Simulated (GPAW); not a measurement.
# Monolayer T-HfTe2: surface electronic structure

How far below the vacuum do the levels of monolayer T-HfTe2 lie, and where along the normal do they sit? Spin–orbit coupling is left out of the bands unless a step names it.

What experiments report for this system:
- Band energy, lower Te 5p valence band against Fermi level: -0.57 eV (ARPES; single layer grown by MBE on HOPG; 10 K; Measured in the low-temperature CDW state, relative to the Fermi level rather than the valence band top; passing remark). “Observation of possible excitonic charge density waves and metal-insulator transitions in atomically thin semimetals”, 2024, arxiv:2401.13886.

Method: DFT, LDA, PAW datasets of GPAW, plane waves, scalar-relativistic, in GPAW 26.7.0.

## 1. Starting point

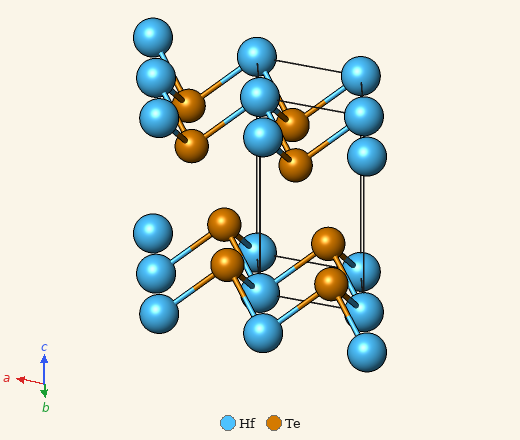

The starting structure, seen from a free direction (hafnium blue, tellurium orange). 2×2×1 cells are drawn. Bonds to atoms that aren't drawn are left out. Some periodic images of atoms are drawn too.

Structure file:

```
Hf Te
1.0
     3.99240    0.00000    0.00000
    -1.99620    3.45752    0.00000
     0.00000    0.00000    7.03236
Hf Te
1 2
Direct
  0.00000 0.00000 0.00000
  0.66667 0.33333 0.75270
  0.33333 0.66667 0.24730
```

## 2. The crystal that the slab is cut from

The crystal itself, as given and without relaxation, is the reference for what the surface changes.

The input, run.py:

```python
import json
import numpy as np
from ase import Atoms
from ase.parallel import paropen
from gpaw import GPAW, PW, FermiDirac, Mixer, MixerDif, setup_paths

atoms = Atoms(['Hf', 'Te', 'Te'],
              cell=[[3.9924, 0.0, 0.0], [-1.9962, 3.45752, 0.0], [0.0, 0.0, 7.032363]],
              scaled_positions=[[0.0, 0.0, 0.0], [0.666667, 0.333333, 0.752699], [0.333333, 0.666667, 0.247301]],
              pbc=(True, True, True))
params = dict(mode=PW(420),
              xc='LDA',
              kpts={'size': (12, 12, 6), 'gamma': True},
              occupations=FermiDirac(0.05),
              nbands=-12,
              maxiter=200,
              txt='gs.txt')
atoms.calc = calc = GPAW(**params)
atoms.get_potential_energy()
ef = calc.get_fermi_level()
nk, ns = len(calc.get_ibz_k_points()), calc.get_number_of_spins()
out = dict(free=atoms.get_potential_energy(force_consistent=True), ef=ef, nel=calc.get_number_of_electrons(), cell=atoms.cell[:], frac=atoms.get_scaled_positions(wrap=False),
           eig=[[calc.get_eigenvalues(k, s) for k in range(nk)] for s in range(ns)], forces=atoms.get_forces(apply_constraint=False))
out['site_potential'] = calc.get_atomic_electrostatic_potentials()
dense = calc.fixed_density(kpts={'size': (12, 12, 8), 'gamma': True}, txt='dos.txt')
out['eig_dense'] = [[dense.get_eigenvalues(k, s) for k in range(len(dense.get_ibz_k_points()))] for s in range(ns)]
dos = dense.dos(shift_fermi_level=False)
e = ef + np.arange(-30, 12, 0.05)
out['e'], out['dos'] = e - ef, dos.raw_dos(e, width=0.1)
with paropen('out.json', 'w') as f:
    json.dump(out, f, default=lambda a: a.tolist())
```

Launch:

```
> OMP_NUM_THREADS=1 mpirun -n 4 gpaw python run.py > run.log
```

Numbers of over 12 decimals in the logs are rounded to 6 here.

What it wrote:

```text
__  _  _
 | _ |_)|_||  |
 |__||  | ||/\| - 26.7.0

units:  Angstrom and eV
cores:  4
OpenMP: True

Versions:

Paths:

Git-hashes:

OMP_NUM_THREADS: 1

Environment variables:
  GPAW_CPUPY:          False
  GPAW_DEBUG:          False
  GPAW_MPI_BACKEND:    cgpaw
  GPAW_MPI_OPTIONS:    None
  GPAW_NO_C_EXTENSION: False
  GPAW_NO_GPU_MPI:     False
  GPAW_TRACE:          False
  GPAW_USE_GPUS:       False

Input parameters:
  mode=PW(ecut=420.0),
  kpts=MonkhorstPack(size=(12, 12, 6), gamma=True),
  maxiter=200,
  nbands=-12,
  occupations=Occupations(name='fermi-dirac', width=0.05, fixmagmom=False),
  xc=XC(name='LDA')

Diagonalizing LCAO Hamiltonian
Converting LCAO to pw mode

             Te

         Te

       Hf

Atoms  # Å, Bohr magnetons
|   | symbol |         x |        y |        z |    initial magnetic moments |
|---|--------|-----------|----------|----------|-----------------------------|
| 0 |     Hf |  0.000000 | 0.000000 | 0.000000 | ( 0.0000,  0.0000,  0.0000) |
| 1 |     Te |  1.996202 | 1.152506 | 5.293253 | ( 0.0000,  0.0000,  0.0000) |
| 2 |     Te | -0.000002 | 2.305014 | 1.739110 | ( 0.0000,  0.0000,  0.0000) |

Unit cell  # Å
| periodic |         x |        y |        z |  lengths |     angles |
|----------|-----------|----------|----------|----------|------------|
|      yes |  3.992400 | 0.000000 | 0.000000 | 3.992400 |  90.000000 |
|      yes | -1.996200 | 3.457520 | 0.000000 | 3.992400 |  90.000000 |
|      yes |  0.000000 | 0.000000 | 7.032363 | 7.032363 | 119.999999 |

Number of symmetries: 2
Symmetry operations  # r_c * U_cc + t_c -> r_c
|   | kind |            matrix            |
|---|------|------------------------------|
| 0 |  E   |  1, 0, 0,  0, 1, 0,  0, 0, 1 |
| 1 |  i   | -1, 0, 0,  0,-1, 0,  0, 0,-1 |

BZ-sampling:
  Number of BZ points: 864
  Number of IBZ points: 436

  Monkhorst-Pack size: [12, 12, 6]
  Monkhorst-Pack shift: [0.041667, 0.041667, 0.083333]

K-points  # in reciprocal-cell coordinates
|     |                                coordinates |     weight |
|-----|--------------------------------------------|------------|
|   0 | ( -0.00000000,  -0.00000000,   0.00000000) | 0.00115741 |
|   1 | ( -0.00000000,  -0.00000000,   0.16666667) | 0.00231481 |
|   2 | ( -0.00000000,  -0.00000000,   0.33333333) | 0.00231481 |
|   3 | ( -0.00000000,  -0.00000000,   0.50000000) | 0.00115741 |
|   4 | ( -0.00000000,   0.08333333,  -0.33333333) | 0.00231481 |
|   5 | ( -0.00000000,   0.08333333,  -0.16666667) | 0.00231481 |
|   6 | ( -0.00000000,   0.08333333,   0.00000000) | 0.00231481 |
|   7 | ( -0.00000000,   0.08333333,   0.16666667) | 0.00231481 |
|   8 | ( -0.00000000,   0.08333333,   0.33333333) | 0.00231481 |
|   9 | ( -0.00000000,   0.08333333,   0.50000000) | 0.00231481 |
| ... |                                            |            |
| 435 | (  0.50000000,   0.50000000,   0.50000000) | 0.00115741 |

Plane wave coefficients: 1943
Cutoff: 420.0 eV

Spin-components: 1 (collinear spins)
Bands:           24
Projectors:      16
Spin-degeneracy: 2
Datatype:        complex128

  Storage: CPU
  Wave functions: 325_304_832 bytes (81_326_208 per core)
  Projectors: 311_750_464 bytes (77_937_616 per core)

Parallelization:
  kpt:    4
  domain: 1
  band:   1

Density:
  Valence electrons: 24.0
  Components: 1
  Grid points: [20 20 35]
  Charge: 0.0  # |e|

Potential:
  Grid points: [20 20 35]

species:
  Hf:
    name:    Hafnium
    Z:       72.0
    valence: 12
    core:    60
    charge:  0.0  # [|e|]
    file:    Hf.LDA.gz
    compensation charges:
      type: gauss
      rc: 0.41  # [Å]
      lmax: 2
    cutoffs:
      filter: 2.36  # [Å]
      core: 4.02  # [Å]
    projectors
    | kind |    occ | energy [eV] | rcut [Å] |
    |------|--------|-------------|----------|
    |   5s |  2.000 |     -66.988 |    1.397 |
    |   6s |  2.000 |      -5.250 |    1.397 |
    |   5p |  6.000 |     -35.740 |    1.307 |
    |   6p |  0.000 |      -1.470 |    1.307 |
    |   5d |  2.000 |      -2.880 |    1.334 |
    |    d |        |      24.331 |    1.334 |

    Using partial waves for Hf as LCAO basis

  Te:
    name:    Tellurium
    Z:       52.0
    valence: 6
    core:    46
    charge:  0.0  # [|e|]
    file:    Te.LDA.gz
    compensation charges:
      type: gauss
      rc: 0.36  # [Å]
      lmax: 2
    cutoffs:
      filter: 2.09  # [Å]
      core: 3.17  # [Å]
    projectors
    | kind |    occ | energy [eV] | rcut [Å] |
    |------|--------|-------------|----------|
    |   5s |  2.000 |     -15.337 |    1.180 |
    |   5p |  4.000 |      -6.113 |    1.196 |
    |    s |        |      11.875 |    1.180 |
    |    p |        |      21.098 |    1.196 |
    |    d |        |       0.000 |    1.238 |

    Using partial waves for Te as LCAO basis

Reference energy: -778916.320775  # eV

eigensolver:
  PPCG
  Converge bands: occupied
  niter=2

density mixing:
  MSR1-Mixer
  Pratt-step length: 0.05
  Maximum mixing coefficient: 0.75
  Old densities: 10
  SVD Regularization: 0.005
  Good broyden scale: 1.0
  Trust region scale: 1.0
  Backstep threshold: 4.0
  History deletion threshold: 6.0
  Fourier metric: weight=20.0, sigma=0.015

occupation numbers:
  Fermi-Dirac:
    width: 0.0500  # eV

poisson solver:
  ecut: 3360.0  # eV

xc functional:
  name: None

Initialization done in: 2.742 s

convergence criteria:
- Maximum [total energy] change in last 3 cyles: 0.0005 eV / valence electron
- Maximum integral of absolute [dens]ity change: 0.0001 electrons / valence electron
- Maximum integral of absolute [eigenst]ate change: 4e-08 eV^2 / valence electron
maximum number of iterations: 200

SCF iterations
|iter     |     time |      energy | eigst |  dens |
|---------|----------|-------------|-------|-------|
|iter:   1|       0s |  -18.693145 | -0.28 |       |
|iter:   2|       4s |  -18.619662 | -2.27 | -1.15 |
|iter:   3|       8s |  -18.403042 | -1.94 | -1.20 |
|iter:   4|      12s |  -18.390271 | -2.82 | -1.60 |
|iter:   5|      16s |  -18.389357 | -3.78 | -1.95 |
|iter:   6|      20s |  -18.386451c| -4.14 | -2.17 |
|iter:   7|      24s |  -18.386448c| -5.65 | -3.18 |
|iter:   8|      28s |  -18.386451c| -6.94 | -3.87 |
|iter:   9|      29s |  -18.386451c| -7.56c| -4.48c|

Converged in 9 steps
SCF loop duration: 34.185 s (3.798 s/step)
Energy contributions relative to reference atoms: (reference = -778916.320775)

Energy contributions:
  Kinetic:          18.193426
  Coulomb:         -20.095025
  Zero:             -0.200916
  External:          0.000000
  Xc:              -16.281045
  Entropy:          -0.005784
  Spinorbit:         0.000000
  ----------------------------
  Free energy:     -18.389343
  Extrapolated:    -18.386451

dipole moment: (-7.268737, -12.589822, -25.606852)  # |e|*Ang

Fermi level: 5.414
Eigenvalues  # (at kpt = [-0.000, -0.000, 0.000])
| band index |      eig [eV] | occ [0-2] |
|------------|---------------|-----------|
|          0 |       -57.377 |     2.000 |
|        ... |               |           |
|          2 |       -26.163 |     2.000 |
|          3 |       -26.159 |     2.000 |
|          4 |        -6.640 |     2.000 |
|          5 |        -5.381 |     2.000 |
|          6 |         0.516 |     2.000 |
|          7 |         3.258 |     2.000 |
|          8 |         3.258 |     2.000 |
|          9 |         5.242 |     1.939 |
|         10 |         5.762 |     0.002 |
|         11 |         5.762 |     0.002 |
|         12 |         6.237 |     0.000 |
|         13 |         6.258 |     0.000 |
|         14 |         6.258 |     0.000 |
|         15 |         9.392 |     0.000 |
|         16 |         9.415 |     0.000 |
|         17 |         9.415 |     0.000 |
|        ... |               |           |
|         23 |        16.054 |     0.000 |

No gap
No difference between direct/indirect transitions

Forces  # eV/Ang
|        x |        y |        z |
|----------|----------|----------|
|  0.00000 |  0.00000 |  0.00000 |  # Hf   0
| -0.00001 |  0.00000 |  0.24563 |  # Te   1
|  0.00001 | -0.00000 | -0.24563 |  # Te   2

Force computation time: 0.251  # s
```

Run time: 70 s. Hardware: 4 MPI ranks of Intel Xeon 6975P-C (Granite Rapids), shared host.

This step gave:

```
free energy            : -18.39 eV
Fermi energy           : 5.414 eV
DOS at the Fermi level : 0.703 states/eV/cell
```

The DOS has structure finer than the step of the table below, so its rows give means over 1 eV, whole bins alone (the curve runs from -13.2 to 7 eV). Peaks (eV: height): -10.6: 7.20, -3.7: 4.16, -2.1: 6.58, -1.4: 3.19, 2.2: 6.97, 3.5: 4.10, 5.4: 2.79.

The DOS by E, zero at the Fermi level; means over each step:

```csv
E (eV),DOS (states/eV/cell)
-12,0.374
-11,3.21
-10,0.414
-9,0
-8,0
-7,0
-6,0
-5,0.644
-4,2.45
-3,2.40
-2,4.20
-1,2.00
0,0.832
1,1.81
2,3.55
3,1.42
4,2.77
5,2.07
6,2.05
```

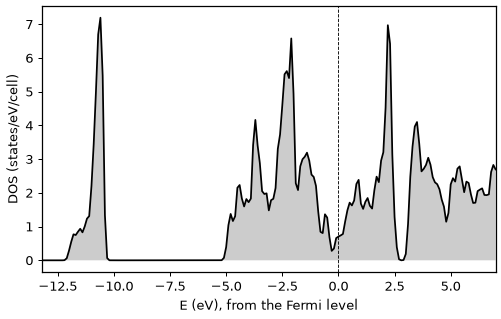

DOS against E.

The DOS rests on a finite mesh, so a small value at the Fermi level is uncertain.

(Part 1 of 3 ends here.)

[Logs are printed without paths, hosts, clocks, repeated set-up lines and the standing remarks that a program may print on its own settings, such as how far it seeks lower states.]

[Hosts, paths, dates, database ids (printed as entryN), source tags and the programs' standing remarks are cut or masked in the printed files.]

[Maps of the electrostatic potential energy from the unnamed code leave out the sawtooth potential of an applied field or a dipole correction, so their vacuum need not be flat; work functions include it.]
